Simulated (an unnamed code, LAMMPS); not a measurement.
# A ladder of settings on glassy 57SiO2-36ZnO-7P2O5 (mol %) (128 atoms)

Aim: see how far forces, energy, pressure and gap of glassy 57SiO2-36ZnO-7P2O5 (mol %) (128 atoms) move when the settings change, and what each change costs. A setting counts as converged where the r.m.s. difference of forces stays under 1 % of the r.m.s. force.

Main program and level: unnamed code; Kohn-Sham DFT, PBE, PAW (set soft_2), plane waves.

### 1. Set-up

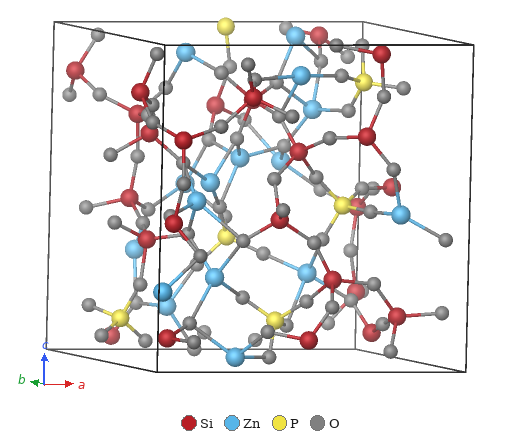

The cell as given, slightly off an axis (silicon red, zinc blue, phosphorus yellow, oxygen grey). Bonds to atoms that aren't drawn are left out.

The cell holds 128 atoms: 25 Si, 16 Zn, 6 P and 81 O. Its edges and angles: a = 12.070 Å, b = 12.070 Å, c = 12.070 Å, α = 90.0°, β = 90.0°, γ = 90.0°. 128 atoms (25 Si, 16 Zn, 6 P, 81 O) placed at random at 2.93 g/cm³, melted at 4000 K for 10 ps at fixed volume with the Morse and Coulomb pair potential with partial charges (Pedone, Malavasi, Menziani, Cormack and Segre, J. Phys. Chem. B 110, 11780 (2006)). Quenched from 4000 K to 300 K at 25 K/ps and fixed volume, held 10 ps at zero pressure.

What the set-up can't give: The quench rate of 25 K/ps far exceeds what a furnace or splat quench reaches, so expect more defects and frozen-in strain than in a real sample. The network of bonds at the start is that of the classical potential that made the cell, and needn't be the one that DFT or experiment would give. Only the Γ point is sampled, in a cell whose shortest periodic width is 12 Å.

### 2. How the cell was made

A classical potential makes the cell.

This step: classical MD, Morse and Coulomb pair potential with partial charges (Pedone, Malavasi, Menziani, Cormack and Segre, J. Phys. Chem. B 110, 11780 (2006)) (LAMMPS 22 Jul 2025 - Update 4).

File in.lmp:

```
# melt-quench of Si25Zn16P6O81
units metal
atom_style charge
boundary p p p
region box block 0 12.2356 0 12.2356 0 12.2356
create_box 4 box
mass 1 28.0850   # Si
mass 2 65.3800   # Zn
mass 3 30.9738   # P
mass 4 15.9990   # O
create_atoms 1 random 25 755354 NULL overlap 1.5 maxtry 2000
create_atoms 2 random 16 755361 NULL overlap 1.5 maxtry 2000
create_atoms 3 random 6 755368 NULL overlap 1.5 maxtry 2000
create_atoms 4 random 81 755375 NULL overlap 1.5 maxtry 2000
pair_style hybrid/overlay pedone 5.5 coul/long 8.0
pair_coeff * * coul/long
pair_coeff 1 4 pedone 0.340554 2.006700 2.100000 1   # Si-O
pair_coeff 2 4 pedone 0.001221 3.150679 2.851850 1   # Zn-O
pair_coeff 3 4 pedone 0.831326 2.585833 1.800790 1   # P-O
pair_coeff 4 4 pedone 0.042395 1.379316 3.618701 22   # O-O
set type 1 charge 2.4
set type 2 charge 1.2
set type 3 charge 3
set type 4 charge -1.2
kspace_style pppm 1.0e-4
neigh_modify delay 0 every 1 check yes
thermo_style custom step time temp pe press density
thermo_modify norm yes
timestep 0.002
thermo 100
min_style cg
minimize 1e-4 1e-4 200 2000
reset_timestep 0
velocity all create 4000 755355 mom yes dist gaussian
# [... 11 lines left out ...]
fix md all nvt temp 4000 300 0.2
run 74000 post no
unfix md
thermo 1666
fix md all npt temp 300 300 0.2 iso 0 0 2
run 5000 post no
unfix md
write_dump all custom glass.dump id type xs ys zs modify sort id
```

The run is started by

```bash
$ lmp -in in.lmp -log none -nocite
```

Numbers of over 12 decimals in the logs are rounded to 6 here.

What it wrote:

```text
LAMMPS (22 Jul 2025 - Update 4)
Created orthogonal box = (0 0 0) to (12.2356 12.2356 12.2356)
Created 25 atoms
Created 16 atoms
Created 6 atoms
Created 81 atoms
PPPM initialization ...
  G vector (1/distance) = 0.3921083
  grid = 15 15 15
  estimated relative force accuracy = 3.7090986e-05
   Step          Time           Temp          PotEng         Press         Density
         0   0              0             -3.7871387      542496.03      2.9280016
        89   0.178          0             -15.962999     -22326.456      2.9280016
Loop for 89 steps with 128 atoms
Minimization stats:
  Stopping criterion = energy tolerance
[... 17 lines left out ...]
[... 1 line left out ...]
Loop for 5000 steps with 128 atoms
   Step          Time           Temp          PotEng         Press         Density
[... 12 lines left out ...]
Loop for 74000 steps with 128 atoms
   Step          Time           Temp          PotEng         Press         Density
[... 1 line left out ...]
     81634   163.268        300.38363     -16.178121     -4310.1016      3.0240456
     83300   166.6          250.63209     -16.171951     -4021.8838      3.0574986
     84966   169.932        303.95719     -16.174513     -2259.961       3.0633865
     85000   170            269.99927     -16.170586      1459.9526      3.0504199
Loop for 5000 steps with 128 atoms
```

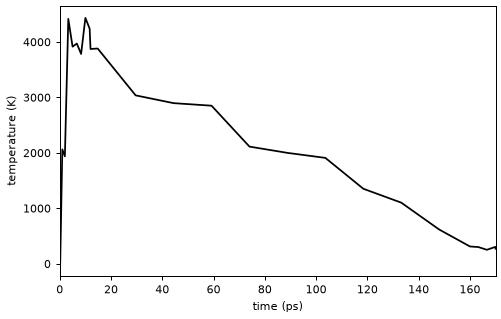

Temperature, plotted against time.

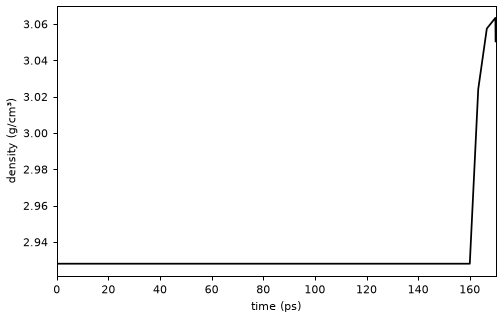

Density, plotted against time.

### 3. Plane-wave single point

This run is the reference for what follows, at a cutoff of 420 eV.

File input.yaml:

```yaml
crystal:
  lattice:
    - [12.06968, 0.0, 0.0]
    - [0.0, 12.06968, 0.0]
    - [0.0, 0.0, 12.06968]
  atoms:
    - { symbol: Si, position: [0.94396, 0.54834, 0.52642] }
    - { symbol: Si, position: [0.45441, 0.19107, 0.45244] }
    - { symbol: Si, position: [0.79898, 0.83368, 0.96949] }
    - { symbol: Si, position: [0.92209, 0.79594, 0.44836] }
    - { symbol: Si, position: [0.18035, 0.78526, 0.47698] }
    - { symbol: Si, position: [0.63432, 0.20199, 0.26824] }
    - { symbol: Si, position: [0.55773, 0.32236, 0.65085] }
    - { symbol: Si, position: [0.69785, 0.10037, 0.71295] }
    - { symbol: Si, position: [0.50209, 0.92524, 0.74958] }
    - { symbol: Si, position: [0.10642, 0.21147, 0.08885] }
    - { symbol: Si, position: [0.102, 0.09529, 0.70161] }
    - { symbol: Si, position: [0.32645, 0.09836, 0.83241] }
    - { symbol: Si, position: [0.51894, 0.08378, 0.09173] }
    - { symbol: Si, position: [0.03225, 0.88849, 0.85883] }
    - { symbol: Si, position: [0.86576, 0.48268, 0.08638] }
    - { symbol: Si, position: [0.4772, 0.52147, 0.79494] }
    - { symbol: Si, position: [0.03106, 0.29687, 0.83487] }
    - { symbol: Si, position: [0.15098, 0.53928, 0.36774] }
    - { symbol: Si, position: [0.20001, 0.97634, 0.04267] }
    - { symbol: Si, position: [0.18267, 0.73712, 0.73726] }
    - { symbol: Si, position: [0.08405, 0.11389, 0.44611] }
    - { symbol: Si, position: [0.13162, 0.485, 0.69629] }
    - { symbol: Si, position: [0.8575, 0.23414, 0.15379] }
    - { symbol: Si, position: [0.92567, 0.79803, 0.18908] }
    - { symbol: Si, position: [0.73235, 0.08214, 0.96587] }
    - { symbol: Zn, position: [0.70289, 0.88432, 0.58269] }
    - { symbol: Zn, position: [0.2627, 0.95746, 0.30765] }
    - { symbol: Zn, position: [0.30452, 0.34821, 0.26513] }
    - { symbol: Zn, position: [0.68215, 0.56629, 0.2623] }
    - { symbol: Zn, position: [0.8278, 0.13992, 0.47094] }
    - { symbol: Zn, position: [0.30664, 0.66192, 0.9304] }
    - { symbol: Zn, position: [0.34704, 0.2633, 0.02745] }
    [... 90 atom lines left out ...]
    - { symbol: O, position: [0.83125, 0.8751, 0.496] }
    - { symbol: O, position: [0.59806, 0.11723, 0.99023] }
    - { symbol: O, position: [0.09692, 0.06868, 0.5712] }
    - { symbol: O, position: [0.5946, 0.77569, 0.04372] }
    - { symbol: O, position: [0.37484, 0.52744, 0.87775] }
    - { symbol: O, position: [0.81669, 0.49262, 0.96277] }
kpoints:
  mp_grid: { grid: [1, 1, 1] }
hamiltonian:
  xc: pbe
scf:
  occupations: { method: fixed }
output:
  forces: true
  stress: true
  populations: true
  dos:
    method: { smearing: { sigma: 0.08 } }
    de: 0.1
    projected: { site_lists: { O: [O], P: [P], Si: [Si], Zn: [Zn] } }
  eigenvalues: true
  write_density: true
  write_potential: true
  volumetric_format: npy
```

The run is started by

```bash
$ dft run input.yaml --threads 4 --pin off --max-ram 8192MiB --backend cpu --events-out ev --progress --plain --runs-dir out
```

What it wrote:

```text
Engine: dft, x86_64-unknown-linux-gnu
Pseudopotentials: kind: paw
Pseudopotential: Si, paw, valence charge 4, recommended cutoff 420 eV (normal), Si.paw
Pseudopotential: Zn, paw, valence charge 12, recommended cutoff 420 eV (normal), Zn.paw
Pseudopotential: P, paw, valence charge 5, recommended cutoff 420 eV (normal), P.paw
Pseudopotential: O, paw, valence charge 6, recommended cutoff 420 eV (normal), O.paw
[... 5 lines on functional and potentials left out ...]
Crystal: 128 atoms, lattice volume = 1758.277 Å³
Basis set: ecut = 420 eV, 34457 PW (Γ), exchange–correlation on 162×162×162 points (8 copies of the dense FFT grid, shifted against one another)
Bands: 532, of which v1, the nominal top of the filled ones, is band 404 counted from 1 (403 counted from 0)
Symmetry: 1 space group operations
Space group: P1 (ITA 1), of the structure as read, at distance tolerance 1.2e-4 Å
k-points: 1
[... 9 lines on functional and potentials left out ...]
Initial density: superposition of atomic densities (neutral atoms: chi_scale 0, normalization atom), corrected by the library's trained network
Initial wavefunctions: pseudopotential atomic-orbital guess
Functional: x = pbe(κ = 0.804, μ = 0.219515), c = pbe(β = 0.066725)
SCF iter   1: F=—  HF=-119575.262438 eV  |F-HF|=—  |Δ(HF+E_count)|=         —  Δρ=2.55e-3  dr2=1.60e-1  ethr=1.77e-3  ⟨swp⟩=5.0  Hψ=2050  notcnv=0  defer=124
preconditioner: auto → Resta (q_TF=auto, 2.397 Å⁻¹)  ε∞=3.7  [insulator: Δε(μ)=2.591 eV  Ē_g=15.209 eV  n_scr=436 (ndim 8)  ℏωp=25.2 eV  f_vac=0.183  ε∞_Penn≈3.7]
SCF iter   2: F=—  HF=-119575.242908 eV  |F-HF|=—  |Δ(HF+E_count)|=   1.95e-2  Δρ=1.33e-3  dr2=4.40e-2  ethr=1.98e-5  ⟨swp⟩=3.0  Hψ=986  notcnv=0  defer=126
SCF iter   3: F=—  HF=-119575.241499 eV  |F-HF|=—  |Δ(HF+E_count)|=   1.41e-3  Δρ=6.77e-4  dr2=1.40e-2  ethr=5.45e-6  ⟨swp⟩=2.0  Hψ=739  notcnv=0  defer=126
SCF iter   4: F=—  HF=-119575.239098 eV  |F-HF|=—  |Δ(HF+E_count)|=   2.40e-3  Δρ=2.77e-4  dr2=1.73e-3  ethr=1.73e-6  ⟨swp⟩=3.0  Hψ=759  notcnv=0  defer=126
SCF iter   5: F=—  HF=-119575.238894 eV  |F-HF|=—  |Δ(HF+E_count)|=   2.04e-4  Δρ=1.70e-4  dr2=5.42e-4  ethr=2.14e-7  ⟨swp⟩=3.0  Hψ=847  notcnv=0  defer=126
SCF iter   6: F=—  HF=-119575.238858 eV  |F-HF|=—  |Δ(HF+E_count)|=   3.57e-5  Δρ=4.83e-5  dr2=5.07e-5  ethr=6.70e-8  ⟨swp⟩=3.0  Hψ=755  notcnv=0  defer=126
SCF iter   7: F=—  HF=-119575.243322 eV  |F-HF|=—  |Δ(HF+E_count)|=   4.46e-3  Δρ=2.61e-5  dr2=1.09e-5  ethr=6.27e-9  ⟨swp⟩=3.0  Hψ=982  notcnv=0  defer=126
SCF iter   8: F=—  HF=-119575.243324 eV  |F-HF|=—  |Δ(HF+E_count)|=   1.54e-6  Δρ=1.15e-5  dr2=2.22e-6  ethr=1.35e-9  ⟨swp⟩=3.0  Hψ=758  notcnv=0  defer=126
SCF iter   9: F=—  HF=-119575.243325 eV  |F-HF|=—  |Δ(HF+E_count)|=   8.89e-7  Δρ=5.29e-6  dr2=4.40e-7  ethr=2.75e-10  ⟨swp⟩=3.0  Hψ=767  notcnv=0  defer=126
SCF iter  10: F=-119575.243325 eV  HF=-119575.243325 eV  |F-HF|=1.45e-8  |Δ(HF+E_count)|=   9.63e-9  Δρ=1.86e-6  dr2=6.39e-8  ethr=1.24e-11  ⟨swp⟩=27.0  Hψ=6182  notcnv=0
SCF 1 converged in 10 iterations: F = -119575.243325 eV  dr2 = 6.39e-8
  greatest PAW one-centre occupation: 0.993 electrons in one spin orbital (limit 2), on the Zn atom at site 37 (counted from 0), in its partial waves of l = 2
WARN: The input density's exchange-correlation potential varies sharply where the density is thin. Do not read a vacuum level from v_tot or v_xc, or from such a field of the output density. On a cell that repeats whose density bears no net charge and no dipole along the vacuum's axis use v_es (v_loc + v_h of the components); [...]
SCF converged after 10 iterations
Free energy (F): -119575.243325 eV
Harris-Foulkes:  -119575.243325 eV  (|F-HF|=1.45e-8)
Internal energy: -119575.243325 eV  (E = F + TS)
E sigma→0 (E₀):  -119575.243325 eV
Fermi energy:    3.751037 eV
--- Per-component energies (eV) ---
  E_band       = -2938.463836
  E_kinetic    = 18114.296612
  E_local      = -81046.521958  (includes V_loc(G=0)·N_el)
  E_nonlocal   = 14620.710714
  E_hartree    = 32495.259437
  E_xc         = -9941.441170
  E_vxc        = -10021.678281  (∫ρ·V_xc dr)
  E_paw        = -58455.270226  (= ΣΔE_a)
  E_vpaw       = -9595.983889  (= ΣTr[D̂ρ^β])
  E_aug_tail   = 0.200812  (compensation charges beyond the density's cutoff)
  E_ewald      = -35362.477548
  E_smearing   = -0.000000  (= −TS)
  E_closure    = -0.000000  (closes the sum)
  Σ components = -119575.243325   (vs F -119575.243325, Δ=0.00e0)
--- Forces (eV/Å), atoms counted from 1 ---
  atom   1  Si     2.70261963    -0.47168879    -2.03381249
  atom   2  Si    -0.32801282     3.99359012     0.16598711
  atom   3  Si     1.52642441     1.66688019    -0.27889501
  atom   4  Si     1.80700244    -0.15637912    -0.99525649
  atom   5  Si    -2.87679626    -2.02983540    -0.80171788
  atom   6  Si    -0.48582558     2.30226042    -2.60111045
  atom   7  Si     1.44691085    -3.43082324    -3.65619234
  atom   8  Si    -0.60022873    -0.49821563    -0.64136963
  atom   9  Si     1.24226523     0.02087257     1.89734711
  atom  10  Si    -1.81148642     2.35888592    -3.51561362
  atom  11  Si     0.76273740    -2.07800388     1.23509372
  atom  12  Si    -1.33581093    -4.33520681     0.35780357
  atom  13  Si    -2.10517324    -1.44845927    -1.37836515
  atom  14  Si     0.95604813     1.70831068     0.43223143
[...]
atom 127  O     -0.48079570    -0.56183576     0.33690266
  atom 128  O     -0.03530168     0.91839062     0.07948649
  max |Σ_I F_I| component: 4.41e-5 eV/Å
--- Stress (GPa, compression-positive) ---
        3.658886      -0.862035       0.404592
       -0.862032       6.083522       0.918901
        0.404594       0.918899       3.077999
  P = ⅓ Tr σ = 4.2735 GPa (42.735 kbar)
--- Band table (eV) ---
  k-point 0: bands = ["-18.6654", "-18.3918", "-18.2899", "-18.1417", [... 516 levels ...], "13.5916", "13.6094", "13.6469", "13.6641", "13.6955", "13.7394", "13.7661", "13.7860", "13.8078", "13.8357", "13.9318", "13.9642"]
--- Löwdin populations: 128 sites ---
  site symbol       q [e]
     0     Si      2.1893
     1     Si      2.2894
     2     Si      2.2491
[...]
127      O      6.7886
  spilling = 0.012396 (of n_electrons = 808.000000)
```

The job ended after 76 s (4 threads of AMD EPYC 7R43, shared host; peak memory 2.7 GiB; 4.5 min of CPU time).

The column dr2 measures how far the density is from self-consistency, as an energy; F and HF (Harris–Foulkes) agree once it is small.

The program notes that the exchange-correlation potential is rough where the density is thin.

The run gave:

```yaml
free_energy: -119575.2433 eV
free_energy_per_atom: -934.1816 eV/atom
scf_cycles: 10
pressure: 4.273 GPa
r_m_s_force_component: 1.331 eV/Å
longest_force: 5.218 eV/Å
fermi_energy: 3.751 eV
spacing_of_highest_filled_and_lowest_empty_level: 2.459 eV
spilling_of_the_projection: 0.0124
```

The r.m.s. force component of 1.3 eV/Å and the pressure of 4.3 GPa set the scale for the differences below.

### 4. Cutoff 350 eV

A lower cutoff means fewer plane waves; the question is what that does to the forces. It goes from 420 to 350 eV.

input.yaml: that of step 3 with these lines changed.

```diff
@@ -22,4 +22,3 @@
   eigenvalues: true
-  write_density: true
-  write_potential: true
-  volumetric_format: npy
+basis:
+  ecutwfc: "350 eV"
```

What it wrote:

```text
Warning: basis.ecutwfc = 350 eV is below the records' recommended 420 eV, and the density's cutoff is lower with it unless basis.ecutrho_ratio is high enough to keep the records' density cutoff: compare with a run at a higher cutoff
[...]
Crystal: 128 atoms, lattice volume = 1758.277 Å³
Basis set: ecut = 350 eV, 26001 PW (Γ), exchange–correlation on 150×150×150 points (8 copies of the dense FFT grid, shifted against one another)
Bands: 532, of which v1, the nominal top of the filled ones, is band 404 counted from 1 (403 counted from 0)
Symmetry: 1 space group operations
[...]
k-points: 1
[...]
SCF iter   1: F=—  HF=-119567.607666 eV  |F-HF|=—  |Δ(HF+E_count)|=         —  Δρ=5.99e-3  dr2=2.62e-1  ethr=1.77e-3  ⟨swp⟩=5.0  Hψ=2050  notcnv=0  defer=124
[...]
SCF iter   9: F=—  HF=-119567.629283 eV  |F-HF|=—  |Δ(HF+E_count)|=   5.85e-7  Δρ=5.56e-6  dr2=4.70e-7  ethr=4.00e-10  ⟨swp⟩=2.0  Hψ=751  notcnv=0  defer=126
SCF iter  10: F=-119567.629283 eV  HF=-119567.629283 eV  |F-HF|=4.86e-8  |Δ(HF+E_count)|=   1.40e-7  Δρ=2.32e-6  dr2=7.85e-8  ethr=1.24e-11  ⟨swp⟩=20.0  Hψ=3733  notcnv=0
SCF 1 converged in 10 iterations: F = -119567.629283 eV  dr2 = 7.85e-8
[...]
SCF converged after 10 iterations
Free energy (F): -119567.629283 eV
[...]
Internal energy: -119567.629283 eV  (E = F + TS)
E sigma→0 (E₀):  -119567.629283 eV
Fermi energy:    3.750264 eV
[...]
Σ components = -119567.629283   (vs F -119567.629283, Δ=0.00e0)
--- Forces (eV/Å), atoms counted from 1 ---
  atom   1  Si     2.71241079    -0.47676594    -2.04995139
  atom   2  Si    -0.31866624     4.00270109     0.17375553
  atom   3  Si     1.53319149     1.68053610    -0.27423660
  atom   4  Si     1.82152766    -0.16249307    -0.99962758
[...]
atom 128  O     -0.04439303     0.90109744     0.06540857
  max |Σ_I F_I| component: 8.48e-5 eV/Å
--- Stress (GPa, compression-positive) ---
        3.548119      -0.866413       0.410404
       -0.866409       5.960417       0.926371
        0.410405       0.926369       2.978819
  P = ⅓ Tr σ = 4.1625 GPa (41.625 kbar)
--- Band table (eV) ---
[...]
--- Löwdin populations: 128 sites ---
  site symbol       q [e]
     0     Si      2.1841
     1     Si      2.2845
     2     Si      2.2438
[...]
127      O      6.7936
  spilling = 0.012117 (of n_electrons = 808.000000)
```

Wall time 50 s (4 threads); peak memory 2.1 GiB; 3 min of CPU time.

The program notes that the cutoff lies under the one recommended for these potentials.

Forces differ from the reference by 10 meV/Å r.m.s., 0.77 % of their size, within a tolerance of 1 %; the energy by +59 meV/atom, the pressure by -0.11 GPa and the gap by -0.0084 eV.

### 5. Cutoff 200 eV

The basis is cut, and this run measures the price in accuracy. It goes from 420 to 200 eV.

input.yaml: that of step 4 with these lines changed.

```diff
@@ -18,3 +18,3 @@
   dos:
-    method: { smearing: { sigma: 0.08 } }
+    method: { smearing: { sigma: 0.1 } }
     de: 0.1
@@ -23,2 +23,2 @@
 basis:
-  ecutwfc: "350 eV"
+  ecutwfc: "200 eV"
```

What it wrote:

```text
[...]
Crystal: 128 atoms, lattice volume = 1758.277 Å³
Basis set: ecut = 200 eV, 11123 PW (Γ), exchange–correlation on 120×120×120 points (8 copies of the dense FFT grid, shifted against one another)
Bands: 532, of which v1, the nominal top of the filled ones, is band 404 counted from 1 (403 counted from 0)
Symmetry: 1 space group operations
[...]
k-points: 1
[...]
SCF iter   1: F=—  HF=-118962.356447 eV  |F-HF|=—  |Δ(HF+E_count)|=         —  Δρ=1.43e-1  dr2=1.44e2  ethr=1.77e-3  ⟨swp⟩=6.0  Hψ=2037  notcnv=0  defer=126
[...]
SCF iter  12: F=-118890.097650 eV  HF=-118890.097650 eV  |F-HF|=9.30e-9  |Δ(HF+E_count)|=   3.26e-8  Δρ=7.91e-7  dr2=9.57e-9  ethr=1.24e-11  ⟨swp⟩=4.0  Hψ=1512  notcnv=0
SCF 1 converged in 12 iterations: F = -118890.097650 eV  dr2 = 9.57e-9
[...]
SCF converged after 12 iterations
Free energy (F): -118890.097650 eV
[...]
Internal energy: -118890.097650 eV  (E = F + TS)
E sigma→0 (E₀):  -118890.097650 eV
Fermi energy:    3.802126 eV
[...]
--- Forces (eV/Å), atoms counted from 1 ---
  atom   1  Si     2.39921164    -0.18948855    -1.55715428
  atom   2  Si    -0.57693828     3.08107304    -0.06150647
  atom   3  Si     1.41245434     1.25657065    -0.28805027
  atom   4  Si     1.23101696    -0.06701905    -0.70949320
  atom   5  Si    -2.49273753    -1.63657700    -0.49692211
  atom   6  Si    -0.69618492     1.81496022    -2.16599959
  atom   7  Si     1.16565145    -2.96017705    -3.23320774
  atom   8  Si    -0.19844199    -0.04817347    -0.65198527
  atom   9  Si     0.46224215     0.13606142     1.53214495
  atom  10  Si    -1.10030953     2.03523301    -3.01522560
  atom  11  Si     0.60624947    -1.84711440     1.06452627
  atom  12  Si    -1.11196060    -3.58870551     0.31843256
  atom  13  Si    -1.98337097    -0.71071983    -0.99351354
  atom  14  Si     0.75351709     1.37718574     0.28009099
[...]
atom 127  O     -0.34107662    -1.17603318     0.38792611
  atom 128  O     -0.34956359     0.97876249    -0.33071220
  max |Σ_I F_I| component: 1.07e-3 eV/Å
--- Stress (GPa, compression-positive) ---
        6.642317      -0.888891       0.085249
       -0.888888       8.996619       0.722613
        0.085251       0.722613       7.599210
  P = ⅓ Tr σ = 7.7460 GPa (77.460 kbar)
--- Band table (eV) ---
[...]
--- Löwdin populations: 128 sites ---
  site symbol       q [e]
     0     Si      2.1122
     1     Si      2.2064
     2     Si      2.1732
[...]
127      O      6.8470
  spilling = 0.010614 (of n_electrons = 808.000000)
```

Wall time 32 s (4 threads); peak memory 1.2 GiB.

Forces differ from the reference by 569 meV/Å r.m.s., 43 % of their size, far over a tolerance of 1 %; the energy by +5353 meV/atom, the pressure by +3.5 GPa and the gap by -0.33 eV. The setting is coarser than the default on purpose.

(Continued in part 2 of 3.)

[Logs are printed without paths, hosts, clocks, repeated set-up lines and the standing remarks that a program may print on its own settings, such as how far it seeks lower states.]

[Hosts, paths, dates, database ids (printed as entryN), source tags and the programs' standing remarks are cut or masked in the printed files.]
